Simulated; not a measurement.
# C₅H₁₀: one molecule under many settings, part 2 of 2

Gaussian basis; the settings change from run to run. Earlier steps stand in the parts before.

## Step 7: HSE06/def2-SVP

Set apart from the defaults: D3(BJ) dispersion, the search for lower states set to light.

The input, in.yaml:

```yaml
crystal:
  periodic: [false, false, false]
  atoms:
    - {symbol: C, position_ang: [-0.797960, 0.942802, 0.318302]}
    - {symbol: C, position_ang: [-0.273054, -0.150192, 1.240502]}
    - {symbol: C, position_ang: [0.990131, -0.627751, 0.526394]}
    - {symbol: C, position_ang: [0.669744, -0.512822, -0.977901]}
    - {symbol: C, position_ang: [-0.610975, 0.342323, -1.074445]}
    - {symbol: H, position_ang: [-1.831541, 1.229580, 0.524754]}
    - {symbol: H, position_ang: [-0.180799, 1.841602, 0.428419]}
    - {symbol: H, position_ang: [-1.005068, -0.963710, 1.298176]}
    - {symbol: H, position_ang: [-0.084412, 0.192125, 2.260514]}
    - {symbol: H, position_ang: [1.822779, 0.033804, 0.783445]}
    - {symbol: H, position_ang: [1.286653, -1.637246, 0.818238]}
    - {symbol: H, position_ang: [0.514896, -1.495948, -1.427495]}
    - {symbol: H, position_ang: [1.499140, -0.052457, -1.518922]}
    - {symbol: H, position_ang: [-0.552824, 1.100801, -1.857687]}
    - {symbol: H, position_ang: [-1.468611, -0.293512, -1.313093]}
basis:
  gaussian: {orbitals: def2-SVP}
hamiltonian: {xc: {name: HSE06}, dispersion: d3bj}
scf: {lower_state_search: light}
output: {forces: true}
```

On the command line:

```
$ dft run in.yaml --threads 4 --pin off --events-out ev --progress --plain --max-ram 10444MiB
```

What it wrote, shortened:

```text
Functional definition: HSE06
  name "HSE06"
  cite "Heyd, Scuseria & Ernzerhof, J. Chem. Phys. 118, 8207 (2003) doi:10.1063/1.1564060"
  cite "Krukau, Vydrov, Izmaylov & Scuseria, J. Chem. Phys. 125, 224106 (2006) doi:10.1063/1.2404663"
  cite "Heyd & Scuseria, J. Chem. Phys. 120, 7274 (2004) doi:10.1063/1.1668634"
  cite "Ernzerhof & Perdew, J. Chem. Phys. 109, 3313 (1998) doi:10.1063/1.476928"
  cite "Perdew, Burke & Ernzerhof, Phys. Rev. Lett. 77, 3865 (1996) doi:10.1103/PhysRevLett.77.3865"
  parent pbe
[...]
  # The whole range is PBE's own exchange, as in plane waves. The composition of these papers is wPBEh.
[...]
1245 factors; integrals over basis functions are off by at most 1.4e-3 eV
106 factors; integrals over basis functions are off by at most 2.1e-7 eV
[...]
Atom 5 at    -1.831541     1.229580     0.524754 Å, force    -0.278756     0.101289     0.064694 eV/Å
Atom 6 at    -0.180799     1.841602     0.428419 Å, force     0.148859     0.237255     0.031048 eV/Å
Atom 7 at    -1.005068    -0.963710     1.298176 Å, force    -0.188336    -0.208061     0.026694 eV/Å
Atom 8 at    -0.084412     0.192125     2.260514 Å, force     0.034213     0.081086     0.290490 eV/Å
Atom 9 at     1.822779     0.033804     0.783445 Å, force     0.219657     0.164509     0.071319 eV/Å
Atom 10 at     1.286653    -1.637246     0.818238 Å, force     0.098748    -0.270137     0.093138 eV/Å
Atom 11 at     0.514896    -1.495948    -1.427495 Å, force    -0.029886    -0.264135    -0.137468 eV/Å
Atom 12 at     1.499140    -0.052457    -1.518922 Å, force     0.231040     0.108428    -0.157064 eV/Å
Atom 13 at    -0.552824     1.100801    -1.857687 Å, force    -0.005031     0.204578    -0.222335 eV/Å
Atom 14 at    -1.468611    -0.293512    -1.313093 Å, force    -0.225188    -0.159015    -0.068691 eV/Å
Dipole moment:    -0.000788     0.000571     0.001213 e Å
```

It took 1.6 s on 4 threads of Arm Neoverse V2, shared host.

Largest force 0.304 eV/Å, dipole 0.01 D.

## Step 8: HSE06/def2-SVPD

Options: atoms shaken by 0.08 Å.

The input, in.yaml:

```yaml
crystal:
  periodic: [false, false, false]
  atoms:
    - {symbol: C, position_ang: [-0.948747, 0.869706, 0.239260]}
    - {symbol: C, position_ang: [-0.355359, -0.271306, 1.271374]}
    - {symbol: C, position_ang: [0.921330, -0.613976, 0.686486]}
    - {symbol: C, position_ang: [0.583195, -0.676147, -0.995387]}
    - {symbol: C, position_ang: [-0.573020, 0.334799, -1.107836]}
    - {symbol: H, position_ang: [-1.749046, 1.183722, 0.462363]}
    - {symbol: H, position_ang: [-0.197701, 1.867450, 0.323518]}
    - {symbol: H, position_ang: [-0.963407, -0.936239, 1.300791]}
    - {symbol: H, position_ang: [-0.143127, 0.213079, 2.254673]}
    - {symbol: H, position_ang: [1.885830, 0.133867, 0.894650]}
    - {symbol: H, position_ang: [1.419365, -1.679441, 0.837442]}
    - {symbol: H, position_ang: [0.571304, -1.445960, -1.398183]}
    - {symbol: H, position_ang: [1.483583, 0.018724, -1.435763]}
    - {symbol: H, position_ang: [-0.526345, 1.021039, -1.779016]}
    - {symbol: H, position_ang: [-1.412608, -0.231974, -1.210762]}
basis:
  gaussian: {orbitals: def2-SVPD}
hamiltonian: {xc: {name: HSE06}}
```

Launched as before.

What it wrote, shortened:

```text
Functional definition: HSE06
  name "HSE06"
  cite "Heyd, Scuseria & Ernzerhof, J. Chem. Phys. 118, 8207 (2003) doi:10.1063/1.1564060"
  cite "Krukau, Vydrov, Izmaylov & Scuseria, J. Chem. Phys. 125, 224106 (2006) doi:10.1063/1.2404663"
  cite "Heyd & Scuseria, J. Chem. Phys. 120, 7274 (2004) doi:10.1063/1.1668634"
  cite "Ernzerhof & Perdew, J. Chem. Phys. 109, 3313 (1998) doi:10.1063/1.476928"
  cite "Perdew, Burke & Ernzerhof, Phys. Rev. Lett. 77, 3865 (1996) doi:10.1103/PhysRevLett.77.3865"
  parent pbe
[...]
  # The whole range is PBE's own exchange, as in plane waves. The composition of these papers is wPBEh.
[...]
1485 factors; their error is unknown
222 factors; integrals over basis functions are off by at most 2.1e-7 eV
[...]
mean field -5331.81454845 eV, -195.9405706219 hartree, gradient 4.7e-5 eV, S^2 0.000000; 0 other end points of the search recorded, 0 dependent functions left out
reference -5331.81460005 eV, -195.9405725181 hartree; 20, 20 occupied and 160, 160 virtual orbitals, 1485 factors
Total energy: -5331.81460005 eV, -195.9405725181 hartree
```

Run time: 1.9 s. Hardware: 4 threads of Arm Neoverse V2, shared host.

## Step 9: wB97M-V/x2c-TZVPPall

This run has unrestricted orbitals, coordinates scaled by 0.96, density fitting with cc-pVTZ-jkfit.

The input, in.yaml:

```yaml
crystal:
  periodic: [false, false, false]
  atoms:
    - {symbol: C, position_ang: [-0.766041, 0.905090, 0.305570]}
    - {symbol: C, position_ang: [-0.262132, -0.144184, 1.190882]}
    - {symbol: C, position_ang: [0.950526, -0.602641, 0.505339]}
    - {symbol: C, position_ang: [0.642955, -0.492309, -0.938785]}
    - {symbol: C, position_ang: [-0.586536, 0.328630, -1.031467]}
    - {symbol: H, position_ang: [-1.758280, 1.180397, 0.503764]}
    - {symbol: H, position_ang: [-0.173567, 1.767938, 0.411282]}
    - {symbol: H, position_ang: [-0.964866, -0.925161, 1.246249]}
    - {symbol: H, position_ang: [-0.081036, 0.184440, 2.170093]}
    - {symbol: H, position_ang: [1.749868, 0.032451, 0.752107]}
    - {symbol: H, position_ang: [1.235187, -1.571756, 0.785508]}
    - {symbol: H, position_ang: [0.494300, -1.436110, -1.370395]}
    - {symbol: H, position_ang: [1.439174, -0.050359, -1.458165]}
    - {symbol: H, position_ang: [-0.530711, 1.056769, -1.783379]}
    - {symbol: H, position_ang: [-1.409867, -0.281772, -1.260570]}
basis:
  gaussian: {orbitals: x2c-TZVPPall, fitting: {mean_field: cc-pVTZ-jkfit}}
magnetization: {spin_polarized: true, initial_magnetization: 0}
hamiltonian: {xc: {name: wB97M-V}}
output: {forces: true}
```

Launched as before.

What it wrote, shortened:

```text
Functional definition: wB97M-V
  name "wB97M-V"
  cite "Mardirossian & Head-Gordon, J. Chem. Phys. 144, 214110 (2016) doi:10.1063/1.4952647"
  cite "Becke, J. Chem. Phys. 107, 8554 (1997) doi:10.1063/1.475007"
  cite "Vydrov & Van Voorhis, J. Chem. Phys. 133, 244103 (2010) doi:10.1063/1.3521275"
  # Of w^i u^j: cxij and so on, Table III.
[...]
  gx(w, u) = 1 - cx + cx01*u + cx10*w
  gss(w, u) = css00 + css04*u^4 + css10*w + css20*w^2 + css43*w^4*u^3
  gos(w, u) = cos00 + cos10*w + (cos20 + cos21*u)*w^2 + (cos60 + cos61*u)*w^6
[...]
      + integral(e_c_pw_mod_opposite_spin*gos(b97_w_opposite, b97_u_opposite)) + vv10(b, c)
695 factors; integrals over basis functions are off by at most 6.7e-1 eV
695 factors; integrals over basis functions are off by at most 3.4e-7 eV
[...]
Atom 5 at    -1.758280     1.180397     0.503764 Å, force    -1.493213     0.489608     0.314805 eV/Å
Atom 6 at    -0.173567     1.767938     0.411282 Å, force     0.869617     1.328890     0.175093 eV/Å
Atom 7 at    -0.964866    -0.925161     1.246249 Å, force    -1.072113    -1.178655     0.120658 eV/Å
Atom 8 at    -0.081036     0.184440     2.170093 Å, force     0.228900     0.452156     1.520277 eV/Å
Atom 9 at     1.749868     0.032451     0.752107 Å, force     1.232349     0.929677     0.400376 eV/Å
Atom 10 at     1.235187    -1.571756     0.785508 Å, force     0.498722    -1.453514     0.454261 eV/Å
Atom 11 at     0.494300    -1.436110    -1.370395 Å, force    -0.177114    -1.427940    -0.698590 eV/Å
Atom 12 at     1.439174    -0.050359    -1.458165 Å, force     1.218634     0.620377    -0.830017 eV/Å
Atom 13 at    -0.530711     1.056769    -1.783379 Å, force     0.024238     1.084301    -1.179223 eV/Å
Atom 14 at    -1.409867    -0.281772    -1.260570 Å, force    -1.264290    -0.894651    -0.379776 eV/Å
Dipole moment:    -0.002302     0.001722     0.003572 e Å
```

Run time: 15 s. Hardware: 4 threads of Arm Neoverse V2, shared host; peak memory 1.3 GiB.

Largest force 1.603 eV/Å, dipole 0.02 D, ⟨S²⟩ 0.000.

## Step 10: PBE0/def2-SVP

Set apart from the defaults: multiplicity 3, D3(BJ) with three-body dispersion.

The input, in.yaml:

```yaml
crystal:
  periodic: [false, false, false]
  atoms:
    - {symbol: C, position_ang: [-0.797960, 0.942802, 0.318302]}
    - {symbol: C, position_ang: [-0.273054, -0.150192, 1.240502]}
    - {symbol: C, position_ang: [0.990131, -0.627751, 0.526394]}
    - {symbol: C, position_ang: [0.669744, -0.512822, -0.977901]}
    - {symbol: C, position_ang: [-0.610975, 0.342323, -1.074445]}
    - {symbol: H, position_ang: [-1.831541, 1.229580, 0.524754]}
    - {symbol: H, position_ang: [-0.180799, 1.841602, 0.428419]}
    - {symbol: H, position_ang: [-1.005068, -0.963710, 1.298176]}
    - {symbol: H, position_ang: [-0.084412, 0.192125, 2.260514]}
    - {symbol: H, position_ang: [1.822779, 0.033804, 0.783445]}
    - {symbol: H, position_ang: [1.286653, -1.637246, 0.818238]}
    - {symbol: H, position_ang: [0.514896, -1.495948, -1.427495]}
    - {symbol: H, position_ang: [1.499140, -0.052457, -1.518922]}
    - {symbol: H, position_ang: [-0.552824, 1.100801, -1.857687]}
    - {symbol: H, position_ang: [-1.468611, -0.293512, -1.313093]}
basis:
  gaussian: {orbitals: def2-SVP}
magnetization: {spin_polarized: true, initial_magnetization: 2}
hamiltonian: {xc: {name: PBE0}, dispersion: d3bjatm}
```

Same command.

What it wrote, shortened:

```text
Functional definition: PBE0
  name "PBE0"
  cite "Adamo & Barone, J. Chem. Phys. 110, 6158 (1999) doi:10.1063/1.478522"
  cite "Perdew, Burke & Ernzerhof, Phys. Rev. Lett. 77, 3865 (1996) doi:10.1103/PhysRevLett.77.3865"
  parent pbe
[...]
1370 factors; their error is unknown
[...]
mean field -5329.24292781 eV, -195.8460653065 hartree, gradient 5.2e-6 eV, S^2 2.002740; 8 other end points of the search recorded, 0 dependent functions left out
reference -5329.24296180 eV, -195.8460665556 hartree; 21, 19 occupied and 99, 101 virtual orbitals, 1370 factors
Total energy: -5329.50922661 eV, -195.8558516069 hartree
```

Run time: 9.5 s. Hardware: 4 threads of Arm Neoverse V2, shared host.

⟨S²⟩ 2.003.

## Step 11: The runs in one table

```
               level  charge  multiplicity  geometry  functions  energy (eV)   time
   RPBE/ANO-RCC-VTZP       0             1    scaled        290    -5340.719  4.7 s
  PBEsol/aug-cc-pVTZ       0             1   relaxed        460    -5320.925  5.5 s
r2SCAN50/def2-mTZVPP       0             1    shaken        145    -5337.511  2.2 s
     wPBEh/def2-SVPD       0             3   relaxed        180    -5330.719   15 s
    wB97X/def2-TZVPP       0             1   relaxed        295    -5349.146   52 s
      HSE06/def2-SVP       0             1   relaxed        120    -5338.012  1.6 s
     HSE06/def2-SVPD       0             1    shaken        180    -5331.815  1.9 s
wB97M-V/x2c-TZVPPall       0             1    scaled        295    -5348.704   15 s
       PBE0/def2-SVP       0             3   relaxed        120    -5329.509  9.5 s
```

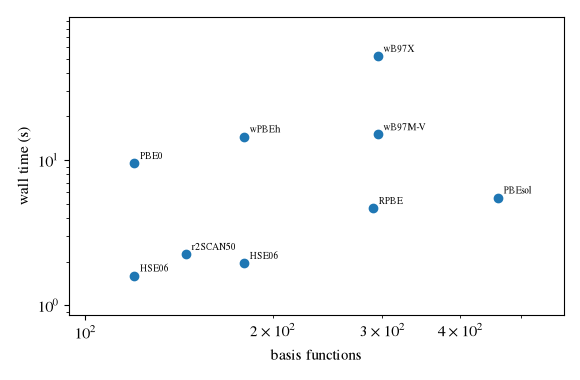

Wall time against the number of basis functions (shared host).

## Step 12: Summary of results

The summary covers parts 1 to 2.

| quantity | value |
| --- | --- |
| runs | 9 |
| quickest | HSE06/def2-SVP, 1.6 s |
| slowest | wB97X/def2-TZVPP, 52 s |
| spread of total energies, same state and geometry | 28.2 eV |
| dipole, same state and geometry | 0.01 to 0.02 D |

In words: wB97X/def2-TZVPP took 33 times as long as HSE06/def2-SVP. The jobs differ in tasks and options as well as level. Total energies at one charge and spin differ by 28 eV between levels, so only differences within one level mean anything. At the PBE0-D4/def2-TZVP geometry and in the same state, runs without warnings or point charges leave forces up to 0.30 eV/Å (HSE06/def2-SVP), against 1.6 eV/Å where the atoms were moved.
